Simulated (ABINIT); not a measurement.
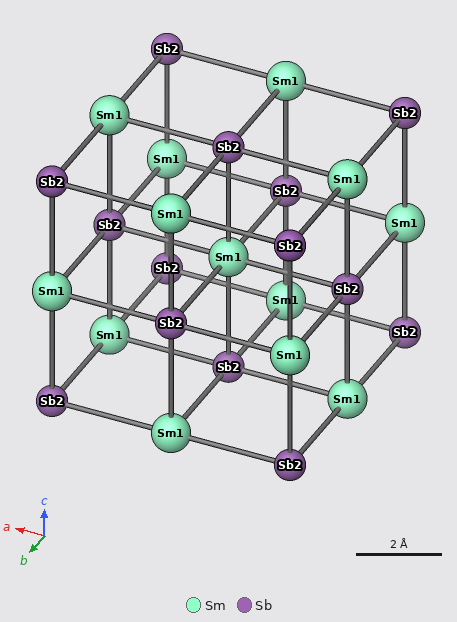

The structure as given in the input (ball-and-stick view of the cell 4 times as large as that of the calculation, set on its symmetry axes, seen at an oblique angle; atoms are numbered from 1 in the order of the input). Near neighbours in the crystal (not all of them lie inside the picture): Sm has 6 Sb at 3.13 Å; Sb has 6 Sm at 3.13 Å.

Phonon calculation of SmSb (part 1 of 4)

- system: SmSb (2 atoms in the cell)
- method: Kohn-Sham DFT of a periodic cell, LDA, JTH PAW LDA v2.0, spin-polarised (ABINIT 10.8.3)

The structure derives from an entry of the Crystallography Open Database.

**The input**
```
# Datasets
ndtset 2

# Pseudopotentials
pp_dirpath "./"
pseudos "Sm.LDA_PW-JTH.xml, Sb.LDA_PW-JTH.xml"

# Structure
acell 4.4321453045 4.4321453045 4.4321453045 Angstrom
rprim
     0.0000000000     0.7071067812     0.7071067812
     0.7071067812     0.0000000000     0.7071067812
     0.7071067812     0.7071067812     0.0000000000
ntypat 2
znucl 62 51
natom 2
typat 1 2
xred
            1/2            1/2            1/2
            0.0            0.0            0.0

# Plane-wave basis
ecut 15.0
pawecutdg 30.0

# k points
ngkpt 4 4 4
nshiftk 4
shiftk
     0.5000000000     0.5000000000     0.5000000000
     0.5000000000     0.0000000000     0.0000000000
     0.0000000000     0.5000000000     0.0000000000
     0.0000000000     0.0000000000     0.5000000000

# Exchange and correlation
ixc 7

# Bands and occupations
nband 28
occopt 3
tsmear 0.05 eV

# Spin
nsppol 2
spinat
     0.0000000000     0.0000000000     5.0000000000
     0.0000000000     0.0000000000     0.0000000000

# SCF cycle
nstep 80

# Output
prteig 0
prtebands 0
prtwf 0
prtden 0
prtpot 0

# Dataset 1: ground state
kptopt1 1
tolvrs1 1.0e-11
prtwf1 1
tolwfr1 1.0e-14
nbdbuf1 4
nline1 6

# Dataset 2: response at q = 0 to atomic displacements
rfphon2 1
rfatpol2 1 2
rfdir2 1 1 1
getwfk2 1
kptopt2 2
nqpt2 1
qpt2 0.0 0.0 0.0
tolvrs2 1.0e-8
```

**File mrgddb.in**
```
merged_DDB
SmSb
2
runo_DS1_DDB
runo_DS2_DDB
```

**File anaddb.abi**
```
ddb_filepath "merged_DDB"
output_file "anaddb.abo"
outdata_prefix "ana"
asr 1
chneut 0
dipdip 0
dieflag 0
enunit 0
eivec 1
nph1l 1
qph1l 0.0 0.0 0.0 1.0
```

Hardware: 1 thread of Arm Neoverse V1, 24 GiB of memory available, shared host.

Run as:
```bash
abinit run.abi > log 2>&1
mrgddb < mrgddb.in > mrgddb.log 2>&1
anaddb anaddb.abi > anaddb.log 2>&1
```

**Log**
```
.Version 10.8.3 of ABINIT
 DATASET    1 : space group Fm -3 m (#225); Bravais cF (face-center cubic)
================================================================================
 Values of the parameters that define the memory need for DATASET  1.
     intxc =       0    ionmov =       0      iscf =      17    lmnmax =      32
     lnmax =       8     mgfft =      30  mpssoang =       4    mqgrid =    3001
     natom =       2  nloc_mem =       2    nspden =       2   nspinor =       1
    nsppol =       2      nsym =      48    n1xccc =       1    ntypat =       2
    occopt =       3   xclevel =       1
       mpw =        1173          nfft =       27000          nkpt =          10
 PAW method is used; the additional fine FFT grid is defined by:
   mgfftf=        45    nfftf =     91125
================================================================================
================================================================================

 DATASET    2 : space group Fm -3 m (#225); Bravais cF (face-center cubic)
================================================================================
 Values of the parameters that define the memory need for DATASET  2 (RF).
     intxc =       0      iscf =       7    lmnmax =      32     lnmax =       8
     mgfft =      30  mpssoang =       4    mqgrid =    3001     natom =       2
  nloc_mem =       2    nspden =       2   nspinor =       1    nsppol =       2
      nsym =      48    n1xccc =       1    ntypat =       2    occopt =       3
   xclevel =       1
      nfft =       27000          nkpt =         128
================================================================================
================================================================================

--------------------------------------------------------------------------------
------------- Echo of variables that govern the present computation ------------
--------------------------------------------------------------------------------
 -outvars: echo values of preprocessed input variables --------
            acell      8.3755407757E+00  8.3755407757E+00  8.3755407757E+00 Bohr
              amu      1.50360000E+02  1.21753000E+02
             ecut      1.50000000E+01 Hartree
           getwfk1          0
           getwfk2          1
             iscf1         17
             iscf2          7
              ixc           7
           jdtset        1    2
                       outvar_i_n : Printing only first  50 k-points.
           kptopt1          1
           kptopt2          2
         kptrlatt        4   -4    4     -4    4    4     -4   -4    4
          kptrlen      4.73792134E+01
            natom           2
            nband1         28
            nband2         28
           nbdbuf1          4
           nbdbuf2          2
           ndtset           2
            ngfft          30      30      30
          ngfftdg          45      45      45
             nkpt1         10
             nkpt2        128
            nline1          6
            nline2          4
             nqpt1          0
             nqpt2          1
           nspden           2
           nsppol           2
            nstep          80
             nsym          48
           ntypat           2
                       prtocc : prtvol=0, do not print more k-points.
                       1.000000  1.000000  1.000000  1.000000  1.000000  1.000000
                       1.000000  1.000000  1.000000  1.000000  1.000000  1.000000
                       1.000000  1.000000  1.000000  1.000000  0.000000  0.000000
                       0.000000  0.000000  0.000000  0.000000  0.000000  0.000000
                       0.000000  0.000000  0.000000  0.000000
                       1.000000  1.000000  1.000000  1.000000  1.000000  1.000000
                       1.000000  1.000000  1.000000  1.000000  1.000000  1.000000
                       1.000000  1.000000  1.000000  1.000000  0.000000  0.000000
                       0.000000  0.000000  0.000000  0.000000  0.000000  0.000000
                       0.000000  0.000000  0.000000  0.000000
                       1.000000  1.000000  1.000000  1.000000  1.000000  1.000000
                       1.000000  1.000000  1.000000  1.000000  1.000000  1.000000
                       1.000000  1.000000  1.000000  1.000000  0.000000  0.000000
                       0.000000  0.000000  0.000000  0.000000  0.000000  0.000000
                       0.000000  0.000000  0.000000  0.000000
                       1.000000  1.000000  1.000000  1.000000  1.000000  1.000000
                       1.000000  1.000000  1.000000  1.000000  1.000000  1.000000
                       1.000000  1.000000  1.000000  1.000000  0.000000  0.000000
                       0.000000  0.000000  0.000000  0.000000  0.000000  0.000000
                       0.000000  0.000000  0.000000  0.000000
                       1.000000  1.000000  1.000000  1.000000  1.000000  1.000000
                       1.000000  1.000000  1.000000  1.000000  1.000000  1.000000
                       1.000000  1.000000  1.000000  1.000000  0.000000  0.000000
                       0.000000  0.000000  0.000000  0.000000  0.000000  0.000000
                       0.000000  0.000000  0.000000  0.000000
                       1.000000  1.000000  1.000000  1.000000  1.000000  1.000000
                       1.000000  1.000000  1.000000  1.000000  1.000000  1.000000
                       1.000000  1.000000  1.000000  1.000000  0.000000  0.000000
                       0.000000  0.000000  0.000000  0.000000  0.000000  0.000000
                       0.000000  0.000000  0.000000  0.000000
                       1.000000  1.000000  1.000000  1.000000  1.000000  1.000000
                       1.000000  1.000000  1.000000  1.000000  1.000000  1.000000
                       1.000000  1.000000  1.000000  1.000000  0.000000  0.000000
                       0.000000  0.000000  0.000000  0.000000  0.000000  0.000000
                       0.000000  0.000000  0.000000  0.000000
                       1.000000  1.000000  1.000000  1.000000  1.000000  1.000000
                       1.000000  1.000000  1.000000  1.000000  1.000000  1.000000
                       1.000000  1.000000  1.000000  1.000000  0.000000  0.000000
                       0.000000  0.000000  0.000000  0.000000  0.000000  0.000000
                       0.000000  0.000000  0.000000  0.000000
                       1.000000  1.000000  1.000000  1.000000  1.000000  1.000000
                       1.000000  1.000000  1.000000  1.000000  1.000000  1.000000
                       1.000000  1.000000  1.000000  1.000000  0.000000  0.000000
                       0.000000  0.000000  0.000000  0.000000  0.000000  0.000000
                       0.000000  0.000000  0.000000  0.000000
                       1.000000  1.000000  1.000000  1.000000  1.000000  1.000000
                       1.000000  1.000000  1.000000  1.000000  1.000000  1.000000
                       1.000000  1.000000  1.000000  1.000000  0.000000  0.000000
                       0.000000  0.000000  0.000000  0.000000  0.000000  0.000000
                       0.000000  0.000000  0.000000  0.000000
                       1.000000  1.000000  1.000000  1.000000  1.000000  1.000000
                       1.000000  1.000000  1.000000  1.000000  1.000000  1.000000
                       1.000000  1.000000  1.000000  1.000000  0.000000  0.000000
                       0.000000  0.000000  0.000000  0.000000  0.000000  0.000000
                       0.000000  0.000000  0.000000  0.000000
                       1.000000  1.000000  1.000000  1.000000  1.000000  1.000000
                       1.000000  1.000000  1.000000  1.000000  1.000000  1.000000
                       1.000000  1.000000  1.000000  1.000000  0.000000  0.000000
                       0.000000  0.000000  0.000000  0.000000  0.000000  0.000000
                       0.000000  0.000000  0.000000  0.000000
                       1.000000  1.000000  1.000000  1.000000  1.000000  1.000000
                       1.000000  1.000000  1.000000  1.000000  1.000000  1.000000
                       1.000000  1.000000  1.000000  1.000000  0.000000  0.000000
                       0.000000  0.000000  0.000000  0.000000  0.000000  0.000000
                       0.000000  0.000000  0.000000  0.000000
                       1.000000  1.000000  1.000000  1.000000  1.000000  1.000000
                       1.000000  1.000000  1.000000  1.000000  1.000000  1.000000
                       1.000000  1.000000  1.000000  1.000000  0.000000  0.000000
                       0.000000  0.000000  0.000000  0.000000  0.000000  0.000000
                       0.000000  0.000000  0.000000  0.000000
                       1.000000  1.000000  1.000000  1.000000  1.000000  1.000000
                       1.000000  1.000000  1.000000  1.000000  1.000000  1.000000
                       1.000000  1.000000  1.000000  1.000000  0.000000  0.000000
                       0.000000  0.000000  0.000000  0.000000  0.000000  0.000000
                       0.000000  0.000000  0.000000  0.000000
                       1.000000  1.000000  1.000000  1.000000  1.000000  1.000000
                       1.000000  1.000000  1.000000  1.000000  1.000000  1.000000
                       1.000000  1.000000  1.000000  1.000000  0.000000  0.000000
                       0.000000  0.000000  0.000000  0.000000  0.000000  0.000000
                       0.000000  0.000000  0.000000  0.000000
                       1.000000  1.000000  1.000000  1.000000  1.000000  1.000000
                       1.000000  1.000000  1.000000  1.000000  1.000000  1.000000
                       1.000000  1.000000  1.000000  1.000000  0.000000  0.000000
                       0.000000  0.000000  0.000000  0.000000  0.000000  0.000000
                       0.000000  0.000000  0.000000  0.000000
                       1.000000  1.000000  1.000000  1.000000  1.000000  1.000000
                       1.000000  1.000000  1.000000  1.000000  1.000000  1.000000
                       1.000000  1.000000  1.000000  1.000000  0.000000  0.000000
                       0.000000  0.000000  0.000000  0.000000  0.000000  0.000000
                       0.000000  0.000000  0.000000  0.000000
                       1.000000  1.000000  1.000000  1.000000  1.000000  1.000000
                       1.000000  1.000000  1.000000  1.000000  1.000000  1.000000
                       1.000000  1.000000  1.000000  1.000000  0.000000  0.000000
                       0.000000  0.000000  0.000000  0.000000  0.000000  0.000000
                       0.000000  0.000000  0.000000  0.000000
                       1.000000  1.000000  1.000000  1.000000  1.000000  1.000000
                       1.000000  1.000000  1.000000  1.000000  1.000000  1.000000
                       1.000000  1.000000  1.000000  1.000000  0.000000  0.000000
                       0.000000  0.000000  0.000000  0.000000  0.000000  0.000000
                       0.000000  0.000000  0.000000  0.000000
                       1.000000  1.000000  1.000000  1.000000  1.000000  1.000000
                       1.000000  1.000000  1.000000  1.000000  1.000000  1.000000
                       1.000000  1.000000  1.000000  1.000000  0.000000  0.000000
                       0.000000  0.000000  0.000000  0.000000  0.000000  0.000000
                       0.000000  0.000000  0.000000  0.000000
                       1.000000  1.000000  1.000000  1.000000  1.000000  1.000000
                       1.000000  1.000000  1.000000  1.000000  1.000000  1.000000
                       1.000000  1.000000  1.000000  1.000000  0.000000  0.000000
                       0.000000  0.000000  0.000000  0.000000  0.000000  0.000000
                       0.000000  0.000000  0.000000  0.000000
                       1.000000  1.000000  1.000000  1.000000  1.000000  1.000000
                       1.000000  1.000000  1.000000  1.000000  1.000000  1.000000
                       1.000000  1.000000  1.000000  1.000000  0.000000  0.000000
                       0.000000  0.000000  0.000000  0.000000  0.000000  0.000000
                       0.000000  0.000000  0.000000  0.000000
                       1.000000  1.000000  1.000000  1.000000  1.000000  1.000000
                       1.000000  1.000000  1.000000  1.000000  1.000000  1.000000
                       1.000000  1.000000  1.000000  1.000000  0.000000  0.000000
                       0.000000  0.000000  0.000000  0.000000  0.000000  0.000000
                       0.000000  0.000000  0.000000  0.000000
                       1.000000  1.000000  1.000000  1.000000  1.000000  1.000000
                       1.000000  1.000000  1.000000  1.000000  1.000000  1.000000
                       1.000000  1.000000  1.000000  1.000000  0.000000  0.000000
                       0.000000  0.000000  0.000000  0.000000  0.000000  0.000000
                       0.000000  0.000000  0.000000  0.000000
                       1.000000  1.000000  1.000000  1.000000  1.000000  1.000000
                       1.000000  1.000000  1.000000  1.000000  1.000000  1.000000
                       1.000000  1.000000  1.000000  1.000000  0.000000  0.000000
                       0.000000  0.000000  0.000000  0.000000  0.000000  0.000000
                       0.000000  0.000000  0.000000  0.000000
                       1.000000  1.000000  1.000000  1.000000  1.000000  1.000000
                       1.000000  1.000000  1.000000  1.000000  1.000000  1.000000
                       1.000000  1.000000  1.000000  1.000000  0.000000  0.000000
                       0.000000  0.000000  0.000000  0.000000  0.000000  0.000000
                       0.000000  0.000000  0.000000  0.000000
                       1.000000  1.000000  1.000000  1.000000  1.000000  1.000000
                       1.000000  1.000000  1.000000  1.000000  1.000000  1.000000
                       1.000000  1.000000  1.000000  1.000000  0.000000  0.000000
                       0.000000  0.000000  0.000000  0.000000  0.000000  0.000000
                       0.000000  0.000000  0.000000  0.000000
                       1.000000  1.000000  1.000000  1.000000  1.000000  1.000000
                       1.000000  1.000000  1.000000  1.000000  1.000000  1.000000
                       1.000000  1.000000  1.000000  1.000000  0.000000  0.000000
                       0.000000  0.000000  0.000000  0.000000  0.000000  0.000000
                       0.000000  0.000000  0.000000  0.000000
                       1.000000  1.000000  1.000000  1.000000  1.000000  1.000000
                       1.000000  1.000000  1.000000  1.000000  1.000000  1.000000
                       1.000000  1.000000  1.000000  1.000000  0.000000  0.000000
                       0.000000  0.000000  0.000000  0.000000  0.000000  0.000000
                       0.000000  0.000000  0.000000  0.000000
                       1.000000  1.000000  1.000000  1.000000  1.000000  1.000000
                       1.000000  1.000000  1.000000  1.000000  1.000000  1.000000
                       1.000000  1.000000  1.000000  1.000000  0.000000  0.000000
                       0.000000  0.000000  0.000000  0.000000  0.000000  0.000000
                       0.000000  0.000000  0.000000  0.000000
                       1.000000  1.000000  1.000000  1.000000  1.000000  1.000000
                       1.000000  1.000000  1.000000  1.000000  1.000000  1.000000
                       1.000000  1.000000  1.000000  1.000000  0.000000  0.000000
                       0.000000  0.000000  0.000000  0.000000  0.000000  0.000000
                       0.000000  0.000000  0.000000  0.000000
                       1.000000  1.000000  1.000000  1.000000  1.000000  1.000000
                       1.000000  1.000000  1.000000  1.000000  1.000000  1.000000
                       1.000000  1.000000  1.000000  1.000000  0.000000  0.000000
                       0.000000  0.000000  0.000000  0.000000  0.000000  0.000000
                       0.000000  0.000000  0.000000  0.000000
                       1.000000  1.000000  1.000000  1.000000  1.000000  1.000000
                       1.000000  1.000000  1.000000  1.000000  1.000000  1.000000
                       1.000000  1.000000  1.000000  1.000000  0.000000  0.000000
                       0.000000  0.000000  0.000000  0.000000  0.000000  0.000000
                       0.000000  0.000000  0.000000  0.000000
                       1.000000  1.000000  1.000000  1.000000  1.000000  1.000000
                       1.000000  1.000000  1.000000  1.000000  1.000000  1.000000
                       1.000000  1.000000  1.000000  1.000000  0.000000  0.000000
                       0.000000  0.000000  0.000000  0.000000  0.000000  0.000000
                       0.000000  0.000000  0.000000  0.000000
                       1.000000  1.000000  1.000000  1.000000  1.000000  1.000000
                       1.000000  1.000000  1.000000  1.000000  1.000000  1.000000
                       1.000000  1.000000  1.000000  1.000000  0.000000  0.000000
                       0.000000  0.000000  0.000000  0.000000  0.000000  0.000000
                       0.000000  0.000000  0.000000  0.000000
                       1.000000  1.000000  1.000000  1.000000  1.000000  1.000000
                       1.000000  1.000000  1.000000  1.000000  1.000000  1.000000
                       1.000000  1.000000  1.000000  1.000000  0.000000  0.000000
                       0.000000  0.000000  0.000000  0.000000  0.000000  0.000000
                       0.000000  0.000000  0.000000  0.000000
```

The LDA phonon run behind this needed 9.9 min on one thread of Arm Neoverse V1. The machine was shared with other jobs, which can slow a run.
